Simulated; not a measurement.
# AlBH (doublet): one geometry, many settings at distance B1–Al2 = 5.560 Å

Aim: run AlBH (doublet) at one geometry under a spread of methods and options, and see what each costs and gives.

Program: an electronic-structure code, Gaussian basis. Level of theory: the settings change from run to run. These are calculated values, not measurements.

30 further runs of the same task are left out: 1 for a known fault of the program, 20 that didn't finish, 9 set aside as unsound or not needed.

### Step 1. What is computed

The geometry derives from a PBE0/def2-TZVP stationary point (not a proven minimum). One bond is set to the value named and the two fragments are kept rigid.

3 atoms, charge 0, spin multiplicity 2.

Atoms are counted from 1 here; the program's logs count them from 0.

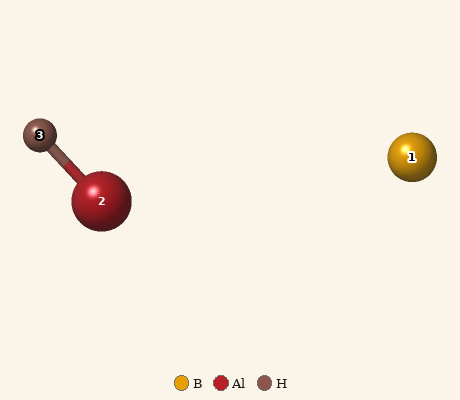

The structure; boron amber, aluminium red, hydrogen brown; atoms are numbered from 1 in the order of the file.

### Step 2. BCCD(T) on UHF/6-31G

in.yaml

```yaml
crystal:
  periodic: [false, false, false]
  atoms:
    - {symbol: B, position_ang: [0.000000, -0.020713, 4.036340]}
    - {symbol: Al, position_ang: [0.000000, 0.610091, -1.487760]}
    - {symbol: H, position_ang: [0.000000, -0.589379, -2.548579]}
basis:
  gaussian: {orbitals: 6-31G}
magnetization: {spin_polarized: true, initial_magnetization: 1}
hamiltonian: {pseudopotentials: {relativity: none}}
correlation: {method: bccd_t, electrons: valence, diis_vectors: 4}
scf: {lower_state_search: off}
```

Launch:

```bash
$ dft run in.yaml --threads 1 --pin off --events-out ev --progress --plain --max-ram 2393MiB
```

Output:

```text
Functional definition: HF
  name "HF"
  cite "Fock, Z. Phys. 61, 126 (1930) doi:10.1007/BF01340294"
  parent pbe
  exchange = exact_x
  correlation = 0
these checks for a lower state are left out or cut short: stability, starts, cluster_reference, orbital_swaps, neighbouring_geometries, increment
296 factors; integrals over basis functions are off by at most 3.4e-4 eV
mean field evaluation 1: about -7258.0761 eV, gradient 8.1e0 eV
mean field evaluation 2: about -7258.0870 eV, gradient 8.1e0 eV
mean field evaluation 4: about -7261.7533 eV, gradient 5.6e0 eV
mean field evaluation 8: about -7263.9361 eV, gradient 4.1e-1 eV
mean field evaluation 16: about -7263.9397 eV, gradient 2.0e-2 eV
mean field evaluation 32: about -7263.9469 eV, gradient 7.2e-4 eV
mean field -7263.94690592 eV, -266.9451251123 hartree, gradient 5.4e-6 eV, S^2 0.792524; 0 other end points of the search recorded, 0 dependent functions left out
6 core orbitals not correlated: weight in the atoms' cores, before any rotation towards them, 1.000 or more for the frozen orbitals, at most 0.000 for the correlated occupied ones
reference -7263.94690592 eV, -266.9451251123 hartree; 4, 3 occupied and 14, 15 virtual orbitals, 296 factors
second order -1.38858374 eV of doubles, -0.00000000 eV of singles
cycle   1  -1.92559993 eV  change   -5.4e-1 eV  update   8.8e-2
cycle   2  -2.35373699 eV  change   -4.3e-1 eV  update   4.6e-2
cycle   3  -2.36379563 eV  change   -1.0e-2 eV  update   1.6e-2
cycle   4  -2.39264876 eV  change   -2.9e-2 eV  update   1.1e-2
cycle   5  -2.37317122 eV  change    1.9e-2 eV  update   4.7e-3
cycle   6  -2.37894892 eV  change   -5.8e-3 eV  update   2.1e-3
cycle   7  -2.37706436 eV  change    1.9e-3 eV  update   9.8e-4
cycle   8  -2.37859254 eV  change   -1.5e-3 eV  update   4.4e-4
cycle   9  -2.37879024 eV  change   -2.0e-4 eV  update   1.2e-4
cycle  10  -2.37879830 eV  change   -8.1e-6 eV  update   8.2e-5
cycle  11  -2.37878666 eV  change    1.2e-5 eV  update   6.8e-5
cycle  12  -2.37875934 eV  change    2.7e-5 eV  update   6.3e-5
cycle  13  -2.37874342 eV  change    1.6e-5 eV  update   6.2e-5
cycle  14  -2.37873779 eV  change    5.6e-6 eV  update   6.1e-5
cycle  15  -2.37874501 eV  change   -7.2e-6 eV  update   6.1e-5
cycle  16  -2.37875151 eV  change   -6.5e-6 eV  update   6.0e-5
cycle  17  -2.37875570 eV  change   -4.2e-6 eV  update   6.0e-5
cycle  18  -2.37875822 eV  change   -2.5e-6 eV  update   5.9e-5
cycle  19  -2.37875939 eV  change   -1.2e-6 eV  update   5.9e-5
cycle  20  -2.37876067 eV  change   -1.3e-6 eV  update   5.8e-5
cycle  21  -2.37877060 eV  change   -9.9e-6 eV  update   5.6e-5
cycle  22  -2.37879005 eV  change   -1.9e-5 eV  update   5.3e-5
cycle  23  -2.37881531 eV  change   -2.5e-5 eV  update   4.9e-5
cycle  24  -2.37883619 eV  change   -2.1e-5 eV  update   4.5e-5
cycle  25  -2.37884131 eV  change   -5.1e-6 eV  update   3.9e-5
cycle  26  -2.37882917 eV  change    1.2e-5 eV  update   3.5e-5
cycle  27  -2.37881488 eV  change    1.4e-5 eV  update   3.0e-5
cycle  28  -2.37881224 eV  change    2.6e-6 eV  update   2.6e-5
cycle  29  -2.37881371 eV  change   -1.5e-6 eV  update   2.3e-5
cycle  30  -2.37881859 eV  change   -4.9e-6 eV  update   2.1e-5
cycle  31  -2.37882240 eV  change   -3.8e-6 eV  update   2.0e-5
cycle  32  -2.37882555 eV  change   -3.1e-6 eV  update   1.9e-5
cycle  33  -2.37882718 eV  change   -1.6e-6 eV  update   1.9e-5
cycle  34  -2.37882706 eV  change    1.3e-7 eV  update   1.9e-5
cycle  35  -2.37882656 eV  change    5.0e-7 eV  update   1.8e-5
cycle  36  -2.37882594 eV  change    6.2e-7 eV  update   1.8e-5
cycle  37  -2.37882572 eV  change    2.1e-7 eV  update   1.8e-5
cycle  38  -2.37882578 eV  change   -5.9e-8 eV  update   1.8e-5
cycle  39  -2.37882640 eV  change   -6.2e-7 eV  update   1.8e-5
cycle  40  -2.37882874 eV  change   -2.3e-6 eV  update   1.8e-5
cycle  41  -2.37883218 eV  change   -3.4e-6 eV  update   1.7e-5
cycle  42  -2.37883418 eV  change   -2.0e-6 eV  update   1.7e-5
cycle  43  -2.37883490 eV  change   -7.2e-7 eV  update   1.6e-5
cycle  44  -2.37883619 eV  change   -1.3e-6 eV  update   1.5e-5
cycle  45  -2.37883804 eV  change   -1.8e-6 eV  update   1.3e-5
cycle  46  -2.37884034 eV  change   -2.3e-6 eV  update   1.1e-5
cycle  47  -2.37884202 eV  change   -1.7e-6 eV  update   9.9e-6
cycle  48  -2.37884283 eV  change   -8.1e-7 eV  update   8.9e-6
cycle  49  -2.37884301 eV  change   -1.8e-7 eV  update   8.4e-6
perturbative correction -0.01615533 eV, -0.0005936973 hartree
Total energy: -7266.34190425 eV, -267.0331396778 hartree
Checks for a lower state left out: stability, starts, cluster_reference, orbital_swaps, neighbouring_geometries, increment
```

Wall time 0.6 s (1 thread of Arm Neoverse V1, shared host).

From the report: ⟨S²⟩ of the determinant 0.793 (pure doublet: 0.75); correlation -2.3950 eV; largest double amplitude 0.15.

### Step 3. BCCD(T) on ROHF/STO-3G

in.yaml

```yaml
crystal:
  periodic: [false, false, false]
  atoms:
    - {symbol: B, position_ang: [0.000000, -0.020713, 4.036340]}
    - {symbol: Al, position_ang: [0.000000, 0.610091, -1.487760]}
    - {symbol: H, position_ang: [0.000000, -0.589379, -2.548579]}
basis:
  gaussian: {orbitals: STO-3G}
magnetization: {spin_polarized: false, initial_magnetization: 1}
correlation: {method: bccd_t, electrons: outside_noble_gas, diis_vectors: 12}
scf: {lower_state_search: off}
```

Same command.

Output:

```text
Functional definition: HF
  name "HF"
  cite "Fock, Z. Phys. 61, 126 (1930) doi:10.1007/BF01340294"
  parent pbe
  exchange = exact_x
  correlation = 0
these checks for a lower state are left out or cut short: stability, starts, cluster_reference, orbital_swaps, neighbouring_geometries, increment
160 factors; integrals over basis functions are off by at most 2.1e-5 eV
mean field evaluation 1: about -7173.6418 eV, gradient 9.6e0 eV
mean field evaluation 2: about -7173.6453 eV, gradient 9.5e0 eV
mean field evaluation 4: about -7174.2003 eV, gradient 2.0e-1 eV
mean field evaluation 8: about -7174.2006 eV, gradient 5.8e-3 eV
mean field evaluation 16: about -7174.2020 eV, gradient 1.9e-2 eV
mean field -7174.20388718 eV, -263.6471300039 hartree, gradient 3.6e-6 eV, S^2 0.750000; 0 other end points of the search recorded, 0 dependent functions left out
6 core orbitals not correlated: weight in the atoms' cores, before any rotation towards them, 1.000 or more for the frozen orbitals, at most 0.000 for the correlated occupied ones
reference -7174.20388718 eV, -263.6471300039 hartree; 4, 3 occupied and 5, 6 virtual orbitals, 160 factors
second order -1.20548567 eV of doubles, -0.00000003 eV of singles
cycle   1  -1.75158512 eV  change   -5.5e-1 eV  update   8.6e-2
cycle   2  -2.25142865 eV  change   -5.0e-1 eV  update   4.3e-2
cycle   3  -2.24252471 eV  change    8.9e-3 eV  update   3.1e-3
cycle   4  -2.24848495 eV  change   -6.0e-3 eV  update   8.1e-4
cycle   5  -2.24725786 eV  change    1.2e-3 eV  update   1.4e-4
cycle   6  -2.24738452 eV  change   -1.3e-4 eV  update   3.3e-5
cycle   7  -2.24736686 eV  change    1.8e-5 eV  update   9.0e-6
cycle   8  -2.24736301 eV  change    3.9e-6 eV  update   5.0e-6
perturbative correction -0.00022358 eV, -0.0000082166 hartree
Total energy: -7176.45147377 eV, -263.7297272876 hartree
Checks for a lower state left out: stability, starts, cluster_reference, orbital_swaps, neighbouring_geometries, increment
```

Run time: 0.24 s. Hardware: 1 thread of Arm Neoverse V1, shared host.

From the report: correlation -2.2476 eV; largest double amplitude 0.18.

### Step 4. CCSD(T) on UHF/STO-3G

in.yaml

```yaml
crystal:
  periodic: [false, false, false]
  atoms:
    - {symbol: B, position_ang: [0.000000, -0.020713, 4.036340]}
    - {symbol: Al, position_ang: [0.000000, 0.610091, -1.487760]}
    - {symbol: H, position_ang: [0.000000, -0.589379, -2.548579]}
basis:
  gaussian: {orbitals: STO-3G, point_charges: [{charge: -1.00, position_ang: [4.201, 0.777, -0.558]}]}
magnetization: {spin_polarized: true, initial_magnetization: 1}
correlation: {method: ccsd_t, electrons: outside_noble_gas}
```

Launched as before.

Output:

```text
Functional definition: HF
  name "HF"
  cite "Fock, Z. Phys. 61, 126 (1930) doi:10.1007/BF01340294"
  parent pbe
  exchange = exact_x
  correlation = 0
160 factors; integrals over basis functions are off by at most 2.1e-5 eV
mean field evaluation 1: about -7173.8207 eV, gradient 6.8e0 eV
mean field evaluation 2: about -7173.8245 eV, gradient 6.8e0 eV
mean field evaluation 4: about -7174.3879 eV, gradient 1.8e-1 eV
mean field evaluation 8: about -7174.3891 eV, gradient 7.4e-3 eV
mean field evaluation 16: about -7174.3892 eV, gradient 3.4e-9 eV
mean field evaluation 32: about -7174.3885 eV, gradient 3.2e-3 eV
mean field evaluation 64: about -7174.1152 eV, gradient 1.9e0 eV
mean field evaluation 96: about -7174.3882 eV, gradient 2.5e-1 eV
mean field evaluation 128: about -7171.5702 eV, gradient 5.1e-4 eV
mean field evaluation 160: about -7171.5378 eV, gradient 7.0e-3 eV
mean field evaluation 192: about -7171.3970 eV, gradient 2.1e-1 eV
mean field evaluation 224: about -7171.3689 eV, gradient 1.5e-3 eV
mean field evaluation 256: about -7174.3563 eV, gradient 5.3e-3 eV
mean field evaluation 288: about -7171.5678 eV, gradient 6.0e-3 eV
mean field evaluation 320: about -7171.4027 eV, gradient 1.2e-2 eV
mean field evaluation 352: about -7171.1919 eV, gradient 2.3e0 eV
mean field -7174.38920550 eV, -263.6539403266 hartree, gradient 3.4e-9 eV, S^2 0.751247; 20 other end points of the search recorded, 0 dependent functions left out
determinant -7174.38920550 eV, -263.6539403266 hartree, with singles and doubles -7176.62148979 eV, -263.7359752612 hartree
determinant -7174.38628579 eV, -263.6538330291 hartree, with singles and doubles -7176.61915206 eV, -263.7358893510 hartree
determinant -7174.35606093 eV, -263.6527222859 hartree, with singles and doubles -7176.59309186 eV, -263.7349316563 hartree
determinant -7171.57016705 eV, -263.5503425741 hartree, with singles and doubles -7173.26355033 eV, -263.6125732618 hartree
determinant -7171.56673175 eV, -263.5502163293 hartree, with singles and doubles -7173.26077954 eV, -263.6124714374 hartree
determinant -7171.53748134 eV, -263.5491413965 hartree, with singles and doubles -7173.23411145 eV, -263.6114914029 hartree
determinant -7171.40335852 eV, -263.5442124739 hartree, with singles and doubles -7173.09913159 eV, -263.6065309846 hartree
determinant -7171.39895728 eV, -263.5440507312 hartree, with singles and doubles -7173.09559125 eV, -263.6064008795 hartree
determinant -7171.36887370 eV, -263.5429451799 hartree, with singles and doubles -7173.06812768 eV, -263.6053916120 hartree
determinant -7174.38920550 eV, -263.6539403266 hartree, with singles and doubles -7176.62405632 eV, -263.7360695791 hartree
determinant -7174.38628579 eV, -263.6538330291 hartree, with singles and doubles -7176.62171803 eV, -263.7359836487 hartree
determinant -7174.35606093 eV, -263.6527222859 hartree, with singles and doubles -7176.59386322 eV, -263.7349600034 hartree
6 core orbitals not correlated: weight in the atoms' cores, before any rotation towards them, 1.000 or more for the frozen orbitals, at most 0.000 for the correlated occupied ones
reference -7174.38920550 eV, -263.6539403266 hartree; 4, 3 occupied and 5, 6 virtual orbitals, 160 factors
second order -1.19871132 eV of doubles, -0.00000000 eV of singles
cycle   1  -2.23485296 eV  change   -2.1e-6 eV  update   3.5e-6
perturbative correction -0.00044994 eV, -0.0000165351 hartree
Total energy: -7176.62450840 eV, -263.7360861930 hartree
```

Run time: 0.84 s. Hardware: 1 thread of Arm Neoverse V1, shared host.

From the report: ⟨S²⟩ of the determinant 0.751 (pure doublet: 0.75); correlation -2.2353 eV; T1 0.009; largest double amplitude 0.18.

### Step 5. CASCI(1,5)/6-31G

in.yaml

```yaml
crystal:
  periodic: [false, false, false]
  atoms:
    - {symbol: B, position_ang: [0.000000, -0.020713, 4.036340]}
    - {symbol: Al, position_ang: [0.000000, 0.610091, -1.487760]}
    - {symbol: H, position_ang: [0.000000, -0.589379, -2.548579]}
basis:
  gaussian: {orbitals: 6-31G}
magnetization: {spin_polarized: false, initial_magnetization: 1}
correlation: {active_space: {window: {electrons: 1, orbitals: 5}, fixed_orbitals: true}}
```

The command is unchanged.

Output:

```text
Functional definition: HF
  name "HF"
  cite "Fock, Z. Phys. 61, 126 (1930) doi:10.1007/BF01340294"
  parent pbe
  exchange = exact_x
  correlation = 0
296 factors; integrals over basis functions are off by at most 3.4e-4 eV
mean field evaluation 1: about -7257.9801 eV, gradient 1.1e1 eV
mean field evaluation 2: about -7257.9902 eV, gradient 1.1e1 eV
mean field evaluation 4: about -7263.7259 eV, gradient 4.7e0 eV
mean field evaluation 8: about -7263.9301 eV, gradient 7.1e-1 eV
mean field evaluation 16: about -7263.9342 eV, gradient 9.3e-7 eV
mean field evaluation 32: about -7263.9420 eV, gradient 2.3e-4 eV
mean field evaluation 64: about -7263.9399 eV, gradient 1.9e-1 eV
mean field evaluation 96: about -7263.9402 eV, gradient 1.2e-1 eV
mean field evaluation 128: about -7263.0703 eV, gradient 7.0e0 eV
mean field evaluation 160: about -7263.9342 eV, gradient 3.9e-2 eV
mean field -7263.94200214 eV, -266.9449449021 hartree, gradient 6.2e-10 eV, S^2 0.750000; 11 other end points of the search recorded, 0 dependent functions left out
reference -7263.94200214 eV, -266.9449449021 hartree; 10, 9 occupied and 14, 15 virtual orbitals, 296 factors
state -7263.94200214 eV, -266.9449449021 hartree
Total energy: -7263.94200214 eV, -266.9449449021 hartree
```

Run time: 0.39 s. Hardware: 1 thread of Arm Neoverse V1, shared host.

From the report: 3 determinants; active occupations 1.00, 0.00, 0.00, 0.00, 0.00. With so small a space the active step adds no correlation: the energy is the mean field's.

### Step 6. NEVPT4(SD)(1,2)/6-31G

Edit in.yaml of step 5 so:

```diff
@@ -9,2 +9,2 @@
 magnetization: {spin_polarized: false, initial_magnetization: 1}
-correlation: {active_space: {window: {electrons: 1, orbitals: 5}, fixed_orbitals: true}}
+correlation: {method: fic_nevpt4_sd, electrons: outside_noble_gas, active_space: {window: {electrons: 1, orbitals: 2}}}
```

Same command.

Output:

```text
Functional definition: HF
  name "HF"
  cite "Fock, Z. Phys. 61, 126 (1930) doi:10.1007/BF01340294"
  parent pbe
  exchange = exact_x
  correlation = 0
296 factors; integrals over basis functions are off by at most 3.4e-4 eV
mean field evaluation 1: about -7257.9801 eV, gradient 1.1e1 eV
mean field evaluation 2: about -7257.9902 eV, gradient 1.1e1 eV
mean field evaluation 4: about -7263.7259 eV, gradient 4.7e0 eV
mean field evaluation 8: about -7263.9301 eV, gradient 7.1e-1 eV
mean field evaluation 16: about -7263.9342 eV, gradient 9.3e-7 eV
mean field evaluation 32: about -7263.9420 eV, gradient 2.3e-4 eV
mean field evaluation 64: about -7263.9420 eV, gradient 8.4e-4 eV
mean field evaluation 96: about -7263.9328 eV, gradient 9.5e-2 eV
mean field evaluation 128: about -7263.9292 eV, gradient 7.7e-1 eV
mean field evaluation 160: about -7263.9342 eV, gradient 1.6e-4 eV
mean field -7263.94200214 eV, -266.9449449021 hartree, gradient 4.6e-7 eV, S^2 0.750000; 11 other end points of the search recorded, 0 dependent functions left out
reference -7263.94200214 eV, -266.9449449021 hartree; 10, 9 occupied and 14, 15 virtual orbitals, 296 factors
state -7263.94200214 eV, -266.9449449021 hartree
state -7263.94200214 eV, -266.9449449021 hartree; corrected -7266.15049353 eV, -267.0261054635 hartree
WARN: 1 active orbitals are nearly empty or full. The corrections depend on them more than the energy does, and are more stable in an active space without them
Total energy: -7266.15049353 eV, -267.0261054635 hartree
```

Run time: 0.69 s. Hardware: 1 thread of Arm Neoverse V1, shared host.

From the report: 1 determinant; active occupations 1.00, 0.00. The report marks this result as in doubt.

### Step 7. CISDT/6-31G

Edit in.yaml of step 6 so:

```diff
@@ -9,2 +9,2 @@
 magnetization: {spin_polarized: false, initial_magnetization: 1}
-correlation: {method: fic_nevpt4_sd, electrons: outside_noble_gas, active_space: {window: {electrons: 1, orbitals: 2}}}
+correlation: {active_space: {ras: {orbitals: [3, 1, 14], electrons: 7, max_holes: 3, max_particles: 3}, fixed_orbitals: true}}
```

Launched as before.

Output:

```text
Functional definition: HF
  name "HF"
  cite "Fock, Z. Phys. 61, 126 (1930) doi:10.1007/BF01340294"
  parent pbe
  exchange = exact_x
  correlation = 0
296 factors; integrals over basis functions are off by at most 3.4e-4 eV
mean field evaluation 1: about -7257.9801 eV, gradient 1.1e1 eV
mean field evaluation 2: about -7257.9902 eV, gradient 1.1e1 eV
mean field evaluation 4: about -7263.7259 eV, gradient 4.7e0 eV
mean field evaluation 8: about -7263.9301 eV, gradient 7.1e-1 eV
mean field evaluation 16: about -7263.9342 eV, gradient 9.3e-7 eV
mean field evaluation 32: about -7263.9420 eV, gradient 2.3e-4 eV
mean field evaluation 64: about -7263.9399 eV, gradient 1.9e-1 eV
mean field evaluation 96: about -7263.9402 eV, gradient 1.2e-1 eV
mean field evaluation 128: about -7263.0703 eV, gradient 7.0e0 eV
mean field evaluation 160: about -7263.9342 eV, gradient 3.9e-2 eV
mean field -7263.94200214 eV, -266.9449449021 hartree, gradient 6.2e-10 eV, S^2 0.750000; 11 other end points of the search recorded, 0 dependent functions left out
reference -7263.94200214 eV, -266.9449449021 hartree; 10, 9 occupied and 14, 15 virtual orbitals, 296 factors
state -7266.19133625 eV, -267.0276064056 hartree
Total energy: -7266.19133625 eV, -267.0276064056 hartree
```

It took 1.3 s on 1 thread of Arm Neoverse V1, shared host.

From the report: 33,756 determinants.

### Step 8. HF/cc-pVDZ

in.yaml

```yaml
crystal:
  periodic: [false, false, false]
  atoms:
    - {symbol: B, position_ang: [0.000000, -0.020713, 4.036340]}
    - {symbol: Al, position_ang: [0.000000, 0.610091, -1.487760]}
    - {symbol: H, position_ang: [0.000000, -0.589379, -2.548579]}
basis:
  gaussian: {orbitals: cc-pVDZ}
magnetization: {spin_polarized: false, initial_magnetization: 1}
hamiltonian: {xc: hf, pseudopotentials: {relativity: scalar}}
output: {orbitals: {seedname: orbitals}}
```

Launched as before.

Output:

```text
Functional definition: HF
  name "HF"
  cite "Fock, Z. Phys. 61, 126 (1930) doi:10.1007/BF01340294"
  parent pbe
  exchange = exact_x
  correlation = 0
357 factors; integrals over basis functions are off by at most 1.2e-3 eV
mean field evaluation 1: about -7270.7251 eV, gradient 1.1e1 eV
mean field evaluation 2: about -7270.7340 eV, gradient 1.1e1 eV
mean field evaluation 4: about -7275.5349 eV, gradient 4.2e0 eV
mean field evaluation 8: about -7275.8019 eV, gradient 4.2e-1 eV
mean field evaluation 16: about -7275.8264 eV, gradient 1.6e-2 eV
mean field evaluation 32: about -7275.8268 eV, gradient 9.7e-6 eV
mean field evaluation 64: about -7275.8216 eV, gradient 2.2e-3 eV
mean field evaluation 96: about -7275.8181 eV, gradient 2.1e-2 eV
mean field evaluation 128: about -7275.8223 eV, gradient 1.6e-2 eV
mean field evaluation 160: about -7275.8191 eV, gradient 2.1e-2 eV
mean field evaluation 192: about -7275.8216 eV, gradient 2.6e-3 eV
mean field evaluation 224: about -7275.8236 eV, gradient 1.3e-1 eV
mean field -7275.82681062 eV, -267.3817035577 hartree, gradient 9.7e-6 eV, S^2 0.750000; 3 other end points of the search recorded, 0 dependent functions left out
reference -7275.82681062 eV, -267.3817035577 hartree; 10, 9 occupied and 27, 28 virtual orbitals, 357 factors
Total energy: -7275.82681062 eV, -267.3817035577 hartree
Relativity: scalar
```

It took 0.57 s on 1 thread of Arm Neoverse V1, shared host.

[end of part 1 of 2]
